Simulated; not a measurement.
Run report: InTe, single-point calculation

System: InTe (Fm-3m, 2 atoms in the cell).
Method: DFT, PBE, plane waves, PAW, no spin polarisation.

The structure derives from an entry of the Crystallography Open Database. Some settings of this run were made unusual or wrong on purpose.

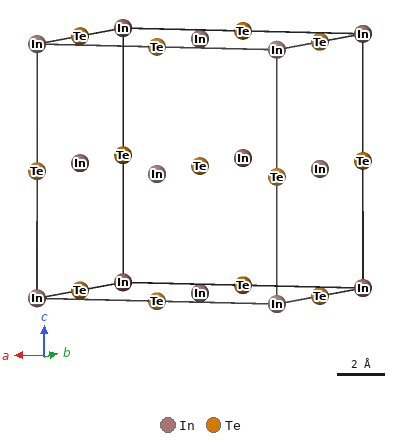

The structure as given in the input (ball-and-stick view of the cell 4 times as large as that of the calculation, set on its symmetry axes, seen at an oblique angle). An atom can appear more than once, as a periodic image.

Input file
```yaml
crystal:
  lattice:
    - [0.0, 5.45185949, 5.45185949]
    - [5.45185949, 0.0, 5.45185949]
    - [5.45185949, 5.45185949, 0.0]
  atoms:
    - { symbol: In, position: [0.0, 0.0, 0.0] }
    - { symbol: Te, position: [0.5, 0.5, 0.5] }
basis:
  ecutwfc: 420
  ecutrho_ratio: 4
kpoints:
  mp_grid: { grid: [8, 8, 8] }
hamiltonian:
  xc: pbe
scf:
  occupations: { method: gaussian, width: 0.05 }
  max_iter: 50
output:
  forces: true
  stress: true
```

Command:
```bash
dft run input.yaml --threads 4 --pin off --max-ram 8192MiB --backend cpu --events-out ev --progress --plain --runs-dir out
```

Output
```
Engine: dft, aarch64-unknown-linux-gnu
Pseudopotentials: kind: paw
Pseudopotential: In, paw, valence charge 13, recommended cutoff 420 eV (normal), In.paw
Pseudopotential: Te, paw, valence charge 16, recommended cutoff 420 eV (normal), Te.paw
Functional definition: PBE
  parameter kappa = 0.804
  parameter beta = 0.06672455060314922
  exchange = pbe_x(kappa = kappa, mu = beta*pi^2/3)
  correlation = pbe_c(beta = beta)
Crystal: 2 atoms, lattice volume = 324.089 Å³
Basis set: ecut = 420 eV, 6303 PW (Γ), exchange–correlation on 108×108×108 points (8 copies of the dense FFT grid, shifted against one another)
Bands: 19, of which v1, the nominal top of the filled ones, is band 15 counted from 1 (14 counted from 0)
Symmetry: 48 space group operations
Space group: Fm-3m (ITA 225), of the structure as read, at distance tolerance 6.9e-5 Å
k-points: 29 of 512
Non-local potential: In, projectors of the file, l = 0: 2, l = 1: 2, l = 2: 2, l = 3: 2
Non-local potential: Te, projectors of the file, l = 0: 2, l = 1: 2, l = 2: 2, l = 3: 2
PAW form: soft (Blöchl's): semilocal exchange-correlation on the pseudo side does not see the compensation charge
PAW one-centre angular grid: In, 590 points (default); XC on 64 Gauss nodes
PAW one-centre angular grid: Te, 590 points (default); XC on 64 Gauss nodes
Initial density: superposition of atomic densities (neutral atoms: chi_scale 0, normalization atom), corrected by the library's trained network
Initial wavefunctions: pseudopotential atomic-orbital guess
Functional: x = pbe(κ = 0.804, μ = 0.2195149727645171), c = pbe(β = 0.06672455060314922)
SCF iter   1: F=—  HF=-12575.722163 eV  |F-HF|=—  |Δ(HF+E_count)|=         —  Δρ=1.14e-2  dr2=3.06e0  ethr=1.77e-3  ⟨swp⟩=7.2  Hψ=2820  notcnv=0
preconditioner: auto → LDOS  [insulator: Δε(μ)=3.149 eV  Ē_g=11.542 eV  σ=0.050 eV  W_gap=0.70  n_scr=26 (ndim 8)  ℏωp=9.0 eV  f_vac=0.507  D(μ)=40.19/eV (n_scr^D=560)  ε∞_Penn≈1.6  β→1.0]
SCF iter   2: F=—  HF=-12574.641751 eV  |F-HF|=—  |Δ(HF+E_count)|=    1.08e0  Δρ=7.83e-3  dr2=1.19e0  ethr=1.77e-3  ⟨swp⟩=3.3  Hψ=1142  notcnv=0
SCF iter   3: F=—  HF=-12574.391752 eV  |F-HF|=—  |Δ(HF+E_count)|=   2.50e-1  Δρ=3.38e-3  dr2=7.95e-2  ethr=1.77e-3  ⟨swp⟩=3.0  Hψ=1082  notcnv=0
SCF iter   4: F=—  HF=-12574.421324 eV  |F-HF|=—  |Δ(HF+E_count)|=   2.96e-2  Δρ=3.06e-3  dr2=2.86e-2  ethr=2.74e-4  ⟨swp⟩=3.2  Hψ=1300  notcnv=0
SCF iter   5: F=—  HF=-12574.419183 eV  |F-HF|=—  |Δ(HF+E_count)|=   2.14e-3  Δρ=1.05e-3  dr2=1.75e-2  ethr=9.86e-5  ⟨swp⟩=3.1  Hψ=1060  notcnv=0
SCF iter   6: F=—  HF=-12574.421075 eV  |F-HF|=—  |Δ(HF+E_count)|=   1.89e-3  Δρ=1.05e-3  dr2=2.53e-2  ethr=6.04e-5  ⟨swp⟩=3.0  Hψ=853  notcnv=0
SCF iter   7: F=—  HF=-12574.416929 eV  |F-HF|=—  |Δ(HF+E_count)|=   4.15e-3  Δρ=8.22e-5  dr2=1.92e-5  ethr=6.04e-5  ⟨swp⟩=1.0  Hψ=776  notcnv=0
SCF iter   8: F=—  HF=-12574.417034 eV  |F-HF|=—  |Δ(HF+E_count)|=   1.05e-4  Δρ=9.65e-5  dr2=1.78e-4  ethr=6.63e-8  ⟨swp⟩=2.8  Hψ=1091  notcnv=0
SCF iter   9: F=—  HF=-12574.417022 eV  |F-HF|=—  |Δ(HF+E_count)|=   1.19e-5  Δρ=1.53e-5  dr2=8.69e-7  ethr=6.63e-8  ⟨swp⟩=2.0  Hψ=687  notcnv=0
SCF iter  10: F=-12574.417027 eV  HF=-12574.417027 eV  |F-HF|=9.71e-7  |Δ(HF+E_count)|=   4.60e-6  Δρ=6.99e-6  dr2=1.53e-7  ethr=1.12e-9  ⟨swp⟩=5.0  Hψ=1927  notcnv=0
SCF 1 converged in 10 iterations: F = -12574.417027 eV  dr2 = 1.53e-7
  greatest PAW one-centre occupation: 0.998 electrons in one spin orbital (limit 2), on the Te atom at site 1 (counted from 0), in its partial waves of l = 2
```

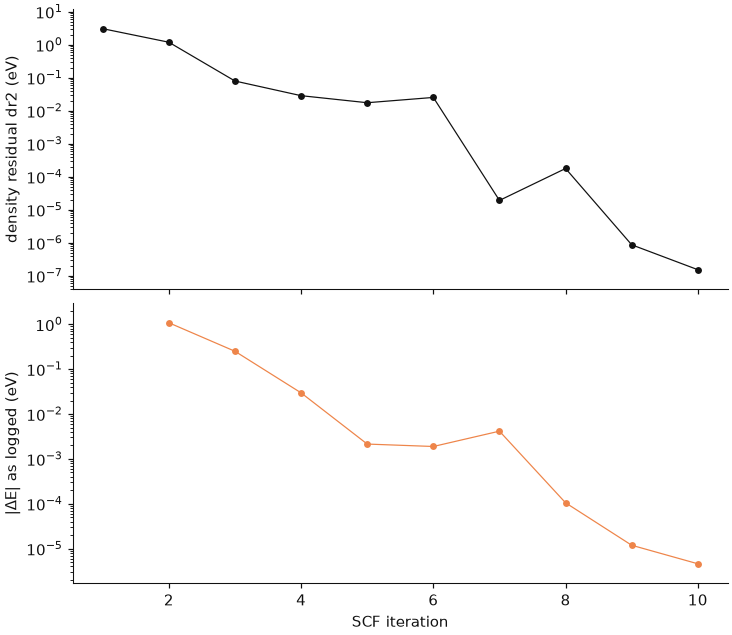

Convergence of the self-consistent field: density residual dr2 and size of the energy change against the SCF iteration. The residual comes down, with one marked jump up, by a factor of about 9, at step 8.

```
SCF converged after 10 iterations
Free energy (F): -12574.417027 eV
Harris-Foulkes:  -12574.417027 eV  (|F-HF|=9.71e-7)
Internal energy: -12574.379242 eV  (E = F + TS)
E sigma→0 (E₀):  -12574.398135 eV
Entropy (-TS):   -0.037786 eV (-18.893 meV/atom)
Fermi energy:    -1.874244 eV
--- Per-component energies (eV) ---
  E_band       = -594.953454
  E_kinetic    = 413.354308
  E_local      = -4427.764003  (includes V_loc(G=0)·N_el)
  E_nonlocal   = 55.343599
  E_hartree    = 2117.035668
  E_xc         = -335.473067
  E_vxc        = -196.804309  (∫ρ·V_xc dr)
  E_paw        = -8810.882755  (= ΣΔE_a)
  E_vpaw       = -673.159878  (= ΣTr[D̂ρ^β])
  E_aug_tail   = -0.000162  (compensation charges beyond the density's cutoff)
  E_ewald      = -1585.992830
  E_smearing   = -0.037786  (= −TS)
  E_closure    = -0.000000  (closes the sum)
  Σ components = -12574.417027   (vs F -12574.417027, Δ=0.00e0)
--- Forces (eV/Å), atoms counted from 1 ---
  atom   1  In    -0.00000000    -0.00000000     0.00000000
  atom   2  Te     0.00000000    -0.00000000     0.00000000
  max |Σ_I F_I| component: 4.32e-29 eV/Å
--- Stress (GPa, compression-positive) ---
       -0.841827       0.000000      -0.000000
        0.000000      -0.841827       0.000000
        0.000000       0.000000      -0.841827
  P = ⅓ Tr σ = -0.8418 GPa (-8.418 kbar)
```

What the run reported

```tsv
quantity	value
outcome	converged
space group (tolerance 0.01 Å)	Fm-3m (225)
electrons treated	29
free energy	−12574.4170 eV
Fermi energy	−1.874 eV
pressure	−0.84 GPa
largest force (length of the vector)	under 0.001 eV/Å
hardware	4 threads of Arm Neoverse V2, 24 GiB of memory available, shared host
wall time	2.3 s (CPU time 8.7 s)
peak memory	0.67 GiB
```

What went wrong

A setting was made wrong on purpose: a lattice typed in bohr (`crystal.lattice`). Numbers in bohr are read as ångström, so the cell is 1.89 times too large and the atoms hardly bond. The program still converged, but the numbers can't be taken as results for the intended system.
